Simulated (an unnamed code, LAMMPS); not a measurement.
# How settings change the result for glassy 40SiO2-28Al2O3-16Li2O-16SrO (mol %) (85 atoms)

One fixed geometry of glassy 40SiO2-28Al2O3-16Li2O-16SrO (mol %) (85 atoms) is solved on a ladder of settings. A setting counts as converged where the r.m.s. difference of forces stays under 1 % of the r.m.s. force.

Main program and level: unnamed code; Kohn-Sham DFT, PBE, PAW (set soft_2), plane waves.

## (1) Starting point

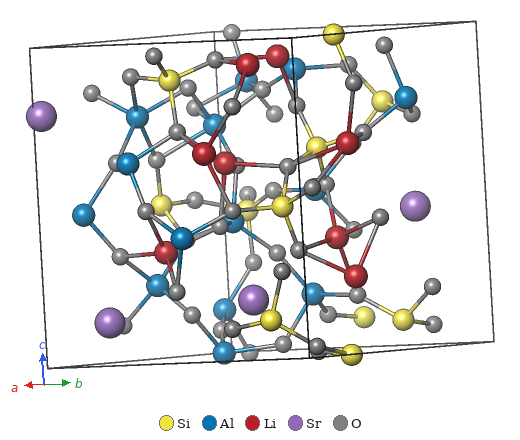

The starting structure, seen slightly off an axis (silicon yellow, aluminium blue, lithium red, strontium purple, oxygen grey). Some periodic images of atoms are drawn too.

The cell holds 85 atoms: 10 Si, 14 Al, 8 Li, 4 Sr and 49 O. Cell: a = 9.775 Å, b = 9.775 Å, c = 9.775 Å, α = 90.0°, β = 90.0°, γ = 90.0°. 85 atoms (10 Si, 14 Al, 8 Li, 4 Sr, 49 O) placed at random at 3.29 g/cm³, melted at 4000 K for 10 ps at fixed volume with the Morse and Coulomb pair potential with partial charges (Pedone, Malavasi, Menziani, Cormack and Segre, J. Phys. Chem. B 110, 11780 (2006)). Quenched from 4000 K to 300 K at 6 K/ps and fixed volume, held 5 ps, then minimised at fixed cell.

Limits known from the start: The quench rate of 6 K/ps far exceeds what a furnace or splat quench reaches, so expect more defects and frozen-in strain than in a real sample. The network of bonds at the start is that of the classical potential that made the cell, and needn't be the one that DFT or experiment would give. Sampling is at Γ alone, for a cell whose shortest periodic width is 10 Å.

## (2) The classical run that made the cell

A classical potential makes the cell, at a small fraction of what the same run would cost in DFT.

This step: classical MD, Morse and Coulomb pair potential with partial charges (Pedone, Malavasi, Menziani, Cormack and Segre, J. Phys. Chem. B 110, 11780 (2006)) (LAMMPS 22 Jul 2025 - Update 4).

Contents of in.lmp:

```
# melt-quench of Si10Al14Li8Sr4O49
units metal
atom_style charge
boundary p p p
region box block 0 9.7755 0 9.7755 0 9.7755
create_box 5 box
mass 1 28.0850   # Si
mass 2 26.9815   # Al
mass 3 6.9400   # Li
mass 4 87.6200   # Sr
mass 5 15.9990   # O
create_atoms 1 random 10 433863 NULL overlap 1.5 maxtry 2000
create_atoms 2 random 14 433870 NULL overlap 1.5 maxtry 2000
create_atoms 3 random 8 433877 NULL overlap 1.5 maxtry 2000
create_atoms 4 random 4 433884 NULL overlap 1.5 maxtry 2000
create_atoms 5 random 49 433891 NULL overlap 1.5 maxtry 2000
pair_style hybrid/overlay pedone 5.5 coul/long 8.0
pair_coeff * * coul/long
pair_coeff 1 5 pedone 0.340554 2.006700 2.100000 1   # Si-O
pair_coeff 2 5 pedone 0.361581 1.900442 2.164818 0.9   # Al-O
pair_coeff 3 5 pedone 0.001114 3.429506 2.681360 1   # Li-O
pair_coeff 4 5 pedone 0.019623 1.886000 3.328330 3   # Sr-O
pair_coeff 5 5 pedone 0.042395 1.379316 3.618701 22   # O-O
set type 1 charge 2.4
set type 2 charge 1.8
set type 3 charge 0.6
set type 4 charge 1.2
set type 5 charge -1.2
kspace_style pppm 1.0e-4
neigh_modify delay 0 every 1 check yes
thermo_style custom step time temp pe press density
thermo_modify norm yes
timestep 0.002
thermo 100
# [... 18 lines left out ...]
thermo 1250
fix md all nvt temp 300 300 0.2
run 2500 post no
unfix md
thermo 100
min_style cg
minimize 0 1e-3 2000 20000
write_dump all custom glass.dump id type xs ys zs modify sort id
```

Command:

```sh
> lmp -in in.lmp -log none -nocite
```

Numbers of over 12 decimals in the logs are rounded to 6 here.

What it wrote:

```text
LAMMPS (22 Jul 2025 - Update 4)
Created orthogonal box = (0 0 0) to (9.7755 9.7755 9.7755)
Created 10 atoms
Created 14 atoms
Created 8 atoms
Created 4 atoms
Created 49 atoms
PPPM initialization ...
  G vector (1/distance) = 0.37555083
  grid = 10 10 10
  estimated relative force accuracy = 7.7488068e-05
   Step          Time           Temp          PotEng         Press         Density
         0   0              0             -4.4344938      707256.52      3.2859537
        81   0.162          0             -12.943582      32683.005      3.2859537
Minimization stats:
[... 37 lines left out ...]
    316250   632.5          311.11238     -13.089246      11530.062      3.2859537
    316833   633.666        248.1133      -13.082259      18969.834      3.2859537
   Step          Time           Temp          PotEng         Press         Density
    316833   633.666        248.1133      -13.082259      18969.834      3.2859537
    316842   633.684        248.1133      -13.123306      8702.0555      3.2859537
Minimization stats:
  Stopping criterion = linesearch alpha is zero
  Energy initial, next-to-last, final =
     -13.0822588657592  -13.1233055861712  -13.1233055861712
  Force two-norm initial, final = 12.162983 0.84791968
  Iterations, force evaluations = 9 53
```

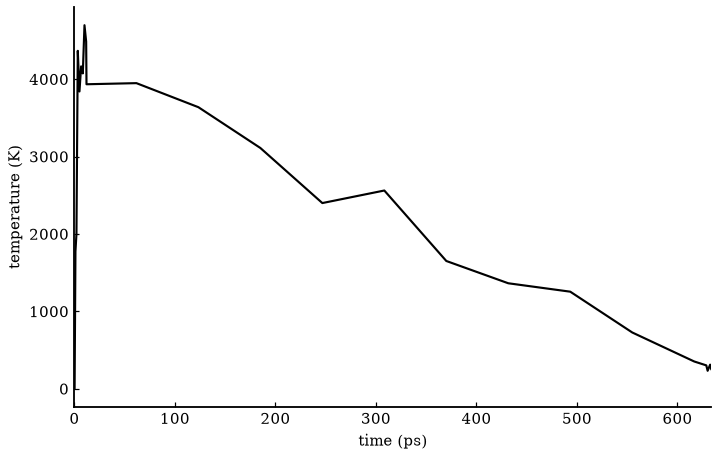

Temperature, plotted against time.

## (3) Plane-wave single point

This run is the reference for what follows, at a cutoff of 420 eV.

Contents of input.yaml:

```yaml
crystal:
  lattice:
    - [9.7755, 0.0, 0.0]
    - [0.0, 9.7755, 0.0]
    - [0.0, 0.0, 9.7755]
  atoms:
    - { symbol: Si, position: [0.47964, 0.70634, 0.64039] }
    - { symbol: Si, position: [0.82579, 0.4031, 0.87714] }
    - { symbol: Si, position: [0.29487, 0.86781, 0.08793] }
    - { symbol: Si, position: [0.69291, 0.94466, 0.99639] }
    - { symbol: Si, position: [0.01832, 0.52428, 0.09274] }
    - { symbol: Si, position: [0.458, 0.08588, 0.47873] }
    - { symbol: Si, position: [0.75624, 0.75731, 0.46924] }
    - { symbol: Si, position: [0.97676, 0.84546, 0.12204] }
    - { symbol: Si, position: [0.11733, 0.70955, 0.76581] }
    - { symbol: Si, position: [0.16376, 0.20431, 0.44424] }
    - { symbol: Al, position: [0.61903, 0.16805, 0.23414] }
    - { symbol: Al, position: [0.33624, 0.53597, 0.88412] }
    - { symbol: Al, position: [0.85341, 0.0668, 0.46928] }
    - { symbol: Al, position: [0.5209, 0.33784, 0.01301] }
    - { symbol: Al, position: [0.18302, 0.24245, 0.84878] }
    - { symbol: Al, position: [0.41631, 0.2761, 0.72095] }
    - { symbol: Al, position: [0.25531, 0.16131, 0.13996] }
    - { symbol: Al, position: [0.92731, 0.29829, 0.62548] }
    - { symbol: Al, position: [0.33305, 0.95224, 0.78088] }
    - { symbol: Al, position: [0.67266, 0.16497, 0.76328] }
    - { symbol: Al, position: [0.50415, 0.38695, 0.42048] }
    - { symbol: Al, position: [0.97718, 0.52429, 0.38739] }
    - { symbol: Al, position: [0.32334, 0.54959, 0.1799] }
    - { symbol: Al, position: [0.24697, 0.52587, 0.50322] }
    - { symbol: Li, position: [0.80709, 0.33991, 0.3408] }
    - { symbol: Li, position: [0.56702, 0.63684, 0.93224] }
    - { symbol: Li, position: [0.46617, 0.75363, 0.35796] }
    - { symbol: Li, position: [0.92637, 0.58968, 0.64739] }
    - { symbol: Li, position: [0.80601, 0.6904, 0.91595] }
    - { symbol: Li, position: [0.6356, 0.93386, 0.65481] }
    - { symbol: Li, position: [0.66693, 0.48654, 0.60826] }
    - { symbol: Li, position: [0.57021, 0.89068, 0.23702] }
    - { symbol: Sr, position: [0.67091, 0.5669, 0.17846] }
    - { symbol: Sr, position: [0.92606, 0.19519, 0.13246] }
    - { symbol: Sr, position: [0.17372, 0.852, 0.43658] }
    - { symbol: Sr, position: [0.96403, 0.00537, 0.78529] }
    - { symbol: O, position: [0.88345, 0.65558, 0.46441] }
    - { symbol: O, position: [0.2184, 0.34658, 0.50411] }
    - { symbol: O, position: [0.65373, 0.79202, 0.0104] }
    - { symbol: O, position: [0.50438, 0.20749, 0.36988] }
    - { symbol: O, position: [0.13778, 0.6025, 0.64174] }
    - { symbol: O, position: [0.1392, 0.16578, 0.99929] }
    - { symbol: O, position: [0.12882, 0.86546, 0.06473] }
    - { symbol: O, position: [0.80544, 0.24181, 0.89278] }
    - { symbol: O, position: [0.66363, 0.44958, 0.41188] }
    - { symbol: O, position: [0.63958, 0.70393, 0.58928] }
    - { symbol: O, position: [0.68137, 0.00251, 0.84282] }
    - { symbol: O, position: [0.96328, 0.44612, 0.95889] }
    - { symbol: O, position: [0.3064, 0.12728, 0.77398] }
    - { symbol: O, position: [0.79998, 0.16624, 0.62573] }
    - { symbol: O, position: [0.62916, 0.03706, 0.11322] }
    - { symbol: O, position: [0.2035, 0.64973, 0.88658] }
    - { symbol: O, position: [0.71601, 0.50441, 0.9329] }
    - { symbol: O, position: [0.29374, 0.09845, 0.48598] }
    - { symbol: O, position: [0.64694, 0.31279, 0.13867] }
    - { symbol: O, position: [0.39294, 0.24181, 0.08073] }
    - { symbol: O, position: [0.1581, 0.21268, 0.2809] }
    - { symbol: O, position: [0.77178, 0.1399, 0.33277] }
    - { symbol: O, position: [0.4684, 0.388, 0.59357] }
    - { symbol: O, position: [0.44648, 0.86212, 0.6806] }
    - { symbol: O, position: [0.30899, 0.99581, 0.18808] }
    - { symbol: O, position: [0.95417, 0.3763, 0.47589] }
    - { symbol: O, position: [0.68149, 0.75764, 0.32865] }
    - { symbol: O, position: [0.43903, 0.50714, 0.03047] }
    - { symbol: O, position: [0.5296, 0.12787, 0.62273] }
    - { symbol: O, position: [0.9318, 0.46049, 0.22029] }
    - { symbol: O, position: [0.97381, 0.89534, 0.27264] }
    - { symbol: O, position: [0.86692, 0.93726, 0.03191] }
    - { symbol: O, position: [0.05032, 0.24875, 0.73778] }
    - { symbol: O, position: [0.80124, 0.90671, 0.52522] }
    - { symbol: O, position: [0.02858, 0.11446, 0.48941] }
    - { symbol: O, position: [0.50386, 0.94982, 0.41597] }
    - { symbol: O, position: [0.95568, 0.68177, 0.09857] }
    - { symbol: O, position: [0.95846, 0.73046, 0.79168] }
    - { symbol: O, position: [0.36411, 0.90294, 0.94744] }
    - { symbol: O, position: [0.34354, 0.73307, 0.17173] }
    - { symbol: O, position: [0.17342, 0.49694, 0.11012] }
    - { symbol: O, position: [0.39957, 0.47576, 0.31439] }
    - { symbol: O, position: [0.14047, 0.58964, 0.36996] }
    - { symbol: O, position: [0.37782, 0.66116, 0.52131] }
    - { symbol: O, position: [0.1769, 0.86169, 0.72541] }
    - { symbol: O, position: [0.45146, 0.61808, 0.7726] }
    - { symbol: O, position: [0.55027, 0.27761, 0.84379] }
    - { symbol: O, position: [0.29326, 0.37902, 0.82302] }
    - { symbol: O, position: [0.83396, 0.42723, 0.71592] }
kpoints:
  mp_grid: { grid: [1, 1, 1] }
hamiltonian:
  xc: pbe
scf:
  occupations: { method: fixed }
output:
  forces: true
  stress: true
  populations: true
  dos:
    method: { smearing: { sigma: 0.1 } }
    de: 0.1
    projected: { site_lists: { Al: [Al], Li: [Li], O: [O], Si: [Si], Sr: [Sr] } }
  eigenvalues: true
  write_density: true
  write_potential: true
  volumetric_format: npy
```

Command:

```sh
> dft run input.yaml --threads 4 --pin off --max-ram 8192MiB --backend cpu --events-out ev --progress --plain --runs-dir out
```

What it wrote:

```text
Engine: dft, aarch64-unknown-linux-gnu
Pseudopotentials: kind: paw
Pseudopotential: Si, paw, valence charge 4, recommended cutoff 420 eV (normal), Si.paw
Pseudopotential: Al, paw, valence charge 3, recommended cutoff 420 eV (normal), Al.paw
Pseudopotential: Li, paw, valence charge 3, recommended cutoff 420 eV (normal), Li.paw
Pseudopotential: Sr, paw, valence charge 10, recommended cutoff 420 eV (normal), Sr.paw
Pseudopotential: O, paw, valence charge 6, recommended cutoff 420 eV (normal), O.paw
[... 5 lines on functional and potentials left out ...]
Crystal: 85 atoms, lattice volume = 934.151 Å³
Basis set: ecut = 420 eV, 18277 PW (Γ), exchange–correlation on 144×144×144 points (8 copies of the dense FFT grid, shifted against one another)
Bands: 305, of which v1, the nominal top of the filled ones, is band 220 counted from 1 (219 counted from 0)
Symmetry: 1 space group operations
Space group: P1 (ITA 1), of the structure as read, at distance tolerance 9.8e-5 Å
k-points: 1
[... 11 lines on functional and potentials left out ...]
Initial density: superposition of atomic densities (neutral atoms: chi_scale 0, normalization atom), corrected by the library's trained network
Initial wavefunctions: pseudopotential atomic-orbital guess
Functional: x = pbe(κ = 0.804, μ = 0.219515), c = pbe(β = 0.066725)
SCF iter   1: F=—  HF=-57608.412265 eV  |F-HF|=—  |Δ(HF+E_count)|=         —  Δρ=2.05e-3  dr2=3.92e-2  ethr=1.77e-3  ⟨swp⟩=6.0  Hψ=1107  notcnv=0  defer=83
preconditioner: auto → Resta (q_TF=auto, 2.407 Å⁻¹)  ε∞=3.4  [insulator: Δε(μ)=4.097 eV  Ē_g=16.019 eV  n_scr=250 (ndim 8)  ℏωp=24.8 eV  f_vac=0.018  ε∞_Penn≈3.4]
SCF iter   2: F=—  HF=-57608.446191 eV  |F-HF|=—  |Δ(HF+E_count)|=   3.39e-2  Δρ=1.09e-3  dr2=1.02e-2  ethr=8.92e-6  ⟨swp⟩=3.0  Hψ=600  notcnv=0  defer=83
SCF iter   3: F=—  HF=-57608.448506 eV  |F-HF|=—  |Δ(HF+E_count)|=   2.31e-3  Δρ=4.68e-4  dr2=2.37e-3  ethr=2.33e-6  ⟨swp⟩=3.0  Hψ=388  notcnv=0  defer=83
SCF iter   4: F=—  HF=-57608.448783 eV  |F-HF|=—  |Δ(HF+E_count)|=   2.77e-4  Δρ=1.35e-4  dr2=1.66e-4  ethr=5.38e-7  ⟨swp⟩=2.0  Hψ=387  notcnv=0  defer=83
SCF iter   5: F=—  HF=-57608.448748 eV  |F-HF|=—  |Δ(HF+E_count)|=   3.52e-5  Δρ=6.44e-5  dr2=3.67e-5  ethr=3.78e-8  ⟨swp⟩=2.0  Hψ=390  notcnv=0  defer=83
SCF iter   6: F=—  HF=-57608.450712 eV  |F-HF|=—  |Δ(HF+E_count)|=   1.96e-3  Δρ=3.71e-5  dr2=9.83e-6  ethr=8.35e-9  ⟨swp⟩=2.0  Hψ=525  notcnv=0  defer=82
SCF iter   7: F=—  HF=-57608.450711 eV  |F-HF|=—  |Δ(HF+E_count)|=   9.52e-7  Δρ=8.92e-6  dr2=6.31e-7  ethr=2.23e-9  ⟨swp⟩=2.0  Hψ=390  notcnv=0  defer=82
SCF iter   8: F=—  HF=-57608.450712 eV  |F-HF|=—  |Δ(HF+E_count)|=   5.15e-7  Δρ=6.31e-6  dr2=2.91e-7  ethr=1.43e-10  ⟨swp⟩=2.0  Hψ=433  notcnv=0  defer=82
SCF iter   9: F=-57608.450712 eV  HF=-57608.450712 eV  |F-HF|=8.19e-9  |Δ(HF+E_count)|=   3.35e-8  Δρ=1.06e-6  dr2=1.00e-8  ethr=2.27e-11  ⟨swp⟩=20.0  Hψ=3344  notcnv=0
SCF 1 converged in 9 iterations: F = -57608.450712 eV  dr2 = 1.00e-8
  greatest PAW one-centre occupation: 1.000 electrons in one spin orbital (limit 2), on the Li atom at site 25 (counted from 0), in its partial waves of l = 0
SCF converged after 9 iterations
Free energy (F): -57608.450712 eV
Harris-Foulkes:  -57608.450712 eV  (|F-HF|=8.19e-9)
Internal energy: -57608.450712 eV  (E = F + TS)
E sigma→0 (E₀):  -57608.450712 eV
Fermi energy:    5.767687 eV
--- Per-component energies (eV) ---
  E_band       = -1561.275002
  E_kinetic    = 10762.517507
  E_local      = -23157.468760  (includes V_loc(G=0)·N_el)
  E_nonlocal   = 3289.718396
  E_hartree    = 8016.664171
  E_xc         = -5578.820831
  E_vxc        = -6345.125532  (∫ρ·V_xc dr)
  E_paw        = -30411.836960  (= ΣΔE_a)
  E_vpaw       = -2144.367964  (= ΣTr[D̂ρ^β])
  E_aug_tail   = 0.124917  (compensation charges beyond the density's cutoff)
  E_ewald      = -20529.349150
  E_smearing   = -0.000000  (= −TS)
  E_closure    = -0.000000  (closes the sum)
  Σ components = -57608.450712   (vs F -57608.450712, Δ=0.00e0)
--- Forces (eV/Å), atoms counted from 1 ---
  atom   1  Si    -0.73561042     0.68286744     0.22762119
  atom   2  Si     0.32076955    -0.46379940     0.08828530
  atom   3  Si    -1.69130878     0.70193451    -0.27179410
  atom   4  Si     1.23275668     0.26318347     0.53133028
  atom   5  Si    -1.04800930     1.40859465    -0.06422120
  atom   6  Si    -0.06715144     1.47976887    -0.09068013
  atom   7  Si    -0.64093029    -0.31296566     0.11572085
  atom   8  Si     0.99587755    -0.28758072     0.31183108
  atom   9  Si     0.49201757     0.07884982    -0.56834979
  atom  10  Si     1.11266054     0.49042158    -0.07658698
  atom  11  Al    -0.27857331    -0.17063185     0.34556575
  atom  12  Al    -1.03421412     0.89390769    -1.03467198
  atom  13  Al    -0.20769218     0.29008473    -0.34234615
  atom  14  Al    -0.20849547    -0.86255447     0.06780838
[...]
atom  84  O      0.33354003    -0.37094968    -0.50731855
  atom  85  O     -0.03832066     1.24897453    -1.84420051
  max |Σ_I F_I| component: 4.63e-5 eV/Å
--- Stress (GPa, compression-positive) ---
        9.204417       0.435694      -0.231405
        0.435699       9.152151       0.125776
       -0.231395       0.125784      10.391455
  P = ⅓ Tr σ = 9.5827 GPa (95.827 kbar)
--- Band table (eV) ---
  k-point 0: bands = ["-38.7716", "-38.5602", "-38.2312", "-38.1545", [... 289 levels ...], "16.0556", "16.0783", "16.0943", "16.1391", "16.1863", "16.2755", "16.3798", "16.4317", "16.4778", "16.4800", "16.5148", "16.6075"]
--- Löwdin populations: 85 sites ---
  site symbol       q [e]
     0     Si      2.3183
     1     Si      2.3312
     2     Si      2.3065
[...]
84      O      6.9079
  spilling = 0.011209 (of n_electrons = 440.000000)
```

Elapsed: 14 s, on 4 threads of Arm Neoverse V1, shared host; peak memory 1.2 GiB; 53 s of CPU time.

The run gave:

```
free energy                                      : -57608.4507 eV
free energy per atom                             : -677.7465 eV/atom
SCF cycles                                       : 9
pressure                                         : 9.583 GPa
r.m.s. force component                           : 0.831 eV/Å
longest force                                    : 3.343 eV/Å
Fermi energy                                     : 5.768 eV
gap (highest filled to lowest empty level) : 4.09 eV
spilling of the projection                       : 0.01121
```

The r.m.s. force component of 0.83 eV/Å and the pressure of 9.6 GPa set the scale for the differences below.

(Part 1 of 3 ends here.)

[Logs are printed without paths, hosts, clocks, repeated set-up lines and the standing remarks that a program may print on its own settings, such as how far it seeks lower states.]

[Hosts, paths, dates, database ids (printed as entryN), source tags and the programs' standing remarks are cut or masked in the printed files.]
